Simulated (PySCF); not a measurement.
Run report: SbH2Cl, single-point calculation

- system: SbH2Cl
- method: PBE/STO-3G, RKS (PySCF 2.14.0)

A bond length was changed on purpose from its optimised value.

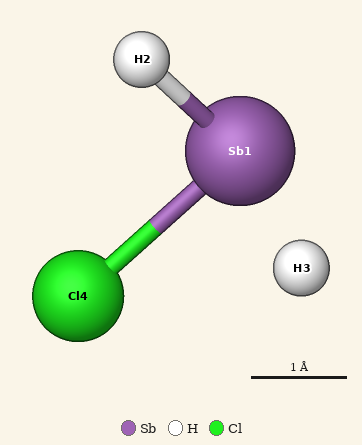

The structure (ball-and-stick view, seen at a tilt; atoms are numbered from 1 in the order of the input). Sticks mark near contacts.

## Results in brief

- outcome: converged
- total energy: −6708.923024 hartree
- basis functions: 38
- HOMO: −3.97 eV
- LUMO: −0.75 eV
- dipole moment: 2.16 D
- hardware: 1 thread of AMD EPYC (Zen 5), 16 GiB of memory available, shared host
- wall time: 2.5 s
- peak memory: 0.27 GiB

## Notes

The record of the run, not the program, notes: no relativistic term for heavy atoms.

## Input file (input.py)
```python
from pyscf import gto, dft

mol = gto.M(
    atom='''
Sb     0.702721    -0.942032     2.485797
H      3.336659    -0.928559     0.637531
H     -1.077201     2.529172    -0.355779
Cl    -1.182205    -4.129887     0.074109
''',
    max_memory=1860,
    unit='bohr',
    verbose=4,
    basis='sto-3g',
)

mf = dft.RKS(mol, xc='pbe')
mf.grids.level = 5
mf.conv_tol = 1e-10
mf.kernel()
if not mf.converged:
    mf = mf.newton().run(mf.mo_coeff, mf.mo_occ)

etot = mf.e_tot
print('Final energy', etot)
```

Launched with:
```bash
OMP_NUM_THREADS=1 python input.py
```

## Log
```
PySCF version 2.14.0

[INPUT] num. atoms = 4
[INPUT] num. electrons = 70
[INPUT] charge = 0
[INPUT] spin (= nelec alpha-beta = 2S) = 0
[INPUT] symmetry False subgroup None
[INPUT] Mole.unit = bohr
[INPUT] Symbol           X                Y                Z      unit          X                Y                Z       unit  Magmom
[INPUT]  1 Sb     0.371863938835  -0.498501866357   1.315427123373 AA    0.702721000000  -0.942032000000   2.485797000000 Bohr   0.0
[INPUT]  2 H      1.765683903411  -0.491372261795   0.337366876455 AA    3.336659000000  -0.928559000000   0.637531000000 Bohr   0.0
[INPUT]  3 H     -0.570030220780   1.338380184897  -0.188270138924 AA   -1.077201000000   2.529172000000  -0.355779000000 Bohr   0.0
[INPUT]  4 Cl    -0.625595944636  -2.185442084075   0.039216793924 AA   -1.182205000000  -4.129887000000   0.074109000000 Bohr   0.0

nuclear repulsion = 228.371789897914
number of shells = 18
number of NR pGTOs = 114
number of NR cGTOs = 38
basis = sto-3g
ecp = {}

******** <class 'pyscf.dft.rks.RKS'> ********
method = RKS
initial guess = minao
damping factor = 0
level_shift factor = 0
DIIS = <class 'pyscf.scf.diis.CDIIS'>
diis_start_cycle = 1
diis_space = 8
diis_damp = 0
SCF conv_tol = 1e-10
SCF conv_tol_grad = None
SCF max_cycles = 50
direct_scf = True
direct_scf_tol = 1e-13
XC library pyscf.dft.libxc version 7.0.0
    S. Lehtola, C. Steigemann, M. J.T. Oliveira, and M. A.L. Marques.,  SoftwareX 7, 1–5 (2018)
XC functionals = pbe
    J. P. Perdew, K. Burke, and M. Ernzerhof.,  Phys. Rev. Lett. 77, 3865 (1996)
    J. P. Perdew, K. Burke, and M. Ernzerhof.,  Phys. Rev. Lett. 78, 1396 (1997)
    J. P. Perdew, K. Burke, and M. Ernzerhof.,  Phys. Rev. Lett. 77, 3865 (1996)
    J. P. Perdew, K. Burke, and M. Ernzerhof.,  Phys. Rev. Lett. 78, 1396 (1997)
radial grids:
    Treutler-Ahlrichs [JCP 102, 346 (1995); DOI:10.1063/1.469408] (M4) radial grids

becke partition: Becke, JCP 88, 2547 (1988); DOI:10.1063/1.454033
pruning grids: <function nwchem_prune>
grids dens level: 5
symmetrized grids: False
atomic radii adjust function: <function treutler_atomic_radii_adjust>
small_rho_cutoff = 0
Set gradient conv threshold to 1e-05
Initial guess from minao.
tot grids = 137136
init E= -6690.70891718863
  HOMO = -0.481352570339781  LUMO = -0.340373789183783  gap/eV = 3.83623
cycle= 1 E= -6708.68878564127  delta_E=  -18  |g|= 0.476  |ddm|= 2.56
  HOMO = -0.0767749638519179  LUMO = 0.0366938816957509  gap/eV = 3.08764
cycle= 2 E= -6708.4457546001  delta_E= 0.243  |g|= 0.52  |ddm|= 3.22
  HOMO = -0.129822347806341  LUMO = 0.0119167532622811  gap/eV = 3.85692
cycle= 3 E= -6708.85159147831  delta_E= -0.406  |g|= 0.281  |ddm|=  2.9
  HOMO = -0.143006538075288  LUMO = -0.0162711126507336  gap/eV = 3.44865
cycle= 4 E= -6708.90841187283  delta_E= -0.0568  |g|= 0.144  |ddm|= 0.531
  HOMO = -0.141810757914436  LUMO = -0.00927244727762816  gap/eV = 3.60655
cycle= 5 E= -6708.88201823422  delta_E= 0.0264  |g|= 0.222  |ddm|= 0.365
  HOMO = -0.143406914290785  LUMO = -0.0147643698130596  gap/eV = 3.50054
cycle= 6 E= -6708.89413520873  delta_E= -0.0121  |g|= 0.19  |ddm|= 0.109
  HOMO = -0.143817269037382  LUMO = -0.0149675345989365  gap/eV = 3.50618
cycle= 7 E= -6708.89902741337  delta_E= -0.00489  |g|= 0.173  |ddm|= 0.0852
  HOMO = -0.143960073221342  LUMO = -0.0178509515132978  gap/eV = 3.43160
cycle= 8 E= -6708.90636426967  delta_E= -0.00734  |g|= 0.147  |ddm|= 0.0941
  HOMO = -0.145827524284586  LUMO = -0.0255300956703356  gap/eV = 3.27346
cycle= 9 E= -6708.9212023769  delta_E= -0.0148  |g|= 0.0496  |ddm|= 0.26
  HOMO = -0.145867211545841  LUMO = -0.0275785877715239  gap/eV = 3.21880
cycle= 10 E= -6708.92301919662  delta_E= -0.00182  |g|= 0.00244  |ddm|= 0.121
  HOMO = -0.145903139120394  LUMO = -0.0278301181620776  gap/eV = 3.21293
cycle= 11 E= -6708.92302019825  delta_E= -1e-06  |g|= 0.00222  |ddm|= 0.0127
  HOMO = -0.145900617026037  LUMO = -0.0277199005923991  gap/eV = 3.21586
cycle= 12 E= -6708.92302387306  delta_E= -3.67e-06  |g|= 9.3e-05  |ddm|= 0.0061
  HOMO = -0.145899685402195  LUMO = -0.027724022330809  gap/eV = 3.21572
cycle= 13 E= -6708.92302387963  delta_E= -6.58e-09  |g|= 6.43e-07  |ddm|= 0.000251
  HOMO = -0.145899717997861  LUMO = -0.0277240699952418  gap/eV = 3.21572
cycle= 14 E= -6708.92302387962  delta_E= 1.18e-11  |g|= 1.33e-07  |ddm|= 1.46e-06
  HOMO = -0.145899728330455  LUMO = -0.0277241060940039  gap/eV = 3.21572
```

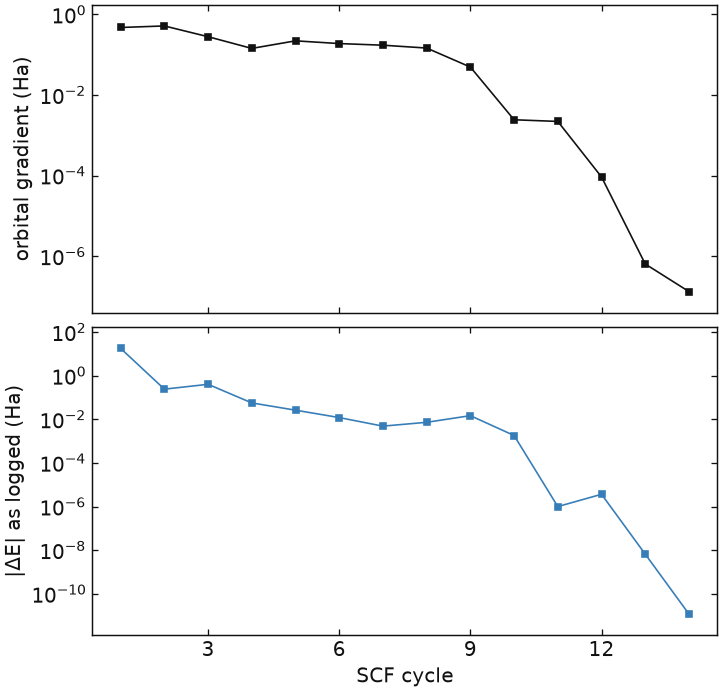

Convergence of the self-consistent field: orbital gradient and size of the energy change against the SCF cycle. The residual falls almost steadily, with no more than small rises.

```
Extra cycle  E= -6708.92302387964  delta_E= -2.09e-11  |g|= 5.26e-07  |ddm|= 1.67e-06
converged SCF energy = -6708.92302387964
Final energy -6708.923023879643
```

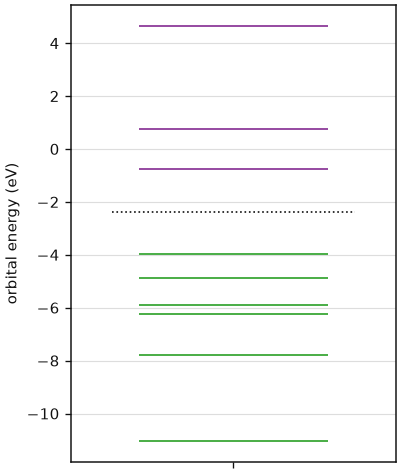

Orbital energies near the frontier; the dotted line parts filled from empty levels, and levels within 0.02 eV of each other stand side by side. Highest filled −3.97 eV, lowest empty −0.75 eV, 3.22 eV apart.
